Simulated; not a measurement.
# SrTiO₃: electron bands

Tausonite (SrTiO₃) in the cubic space group Pm3̄m; a = 3.905 Å. The plot shows bands computed with PBEsol (a plane-wave cutoff of 420 eV and 6 × 6 × 6 k-points). Dots are the computed points. Zero is the top of the valence band.

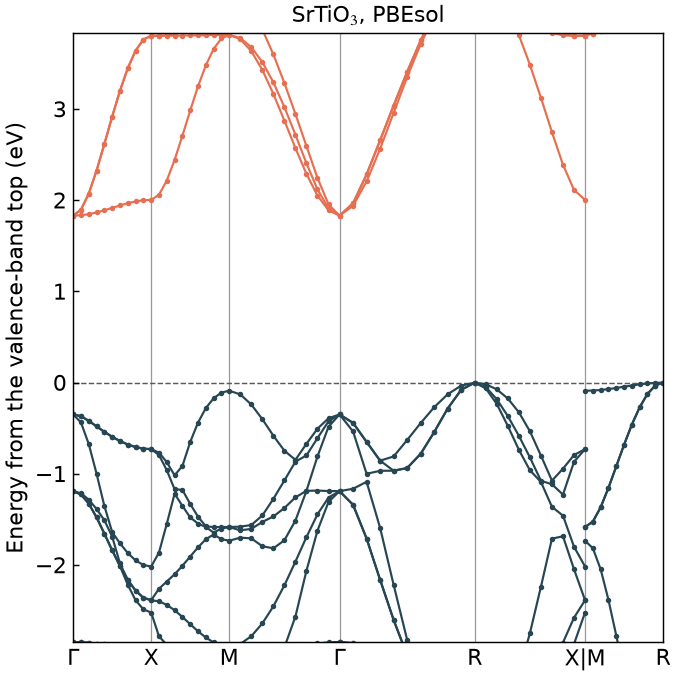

On the lines shown, the highest filled state is at R, the lowest empty one at Γ. The gap between them is 1.83 eV and indirect; the smallest vertical gap is 2.18 eV, at Γ. PBEsol as a rule gives too small a gap, so the measured one is probably larger.

Cost of the run (SCF, optical response and bands, PBEsol, SrTiO3, 5 atoms, k-mesh 6×6×6, cutoff 420 eV, dense mesh 8×8×8): 9.2 s of wall time on 8 threads of Intel Xeon at 2.70GHz, shared host.
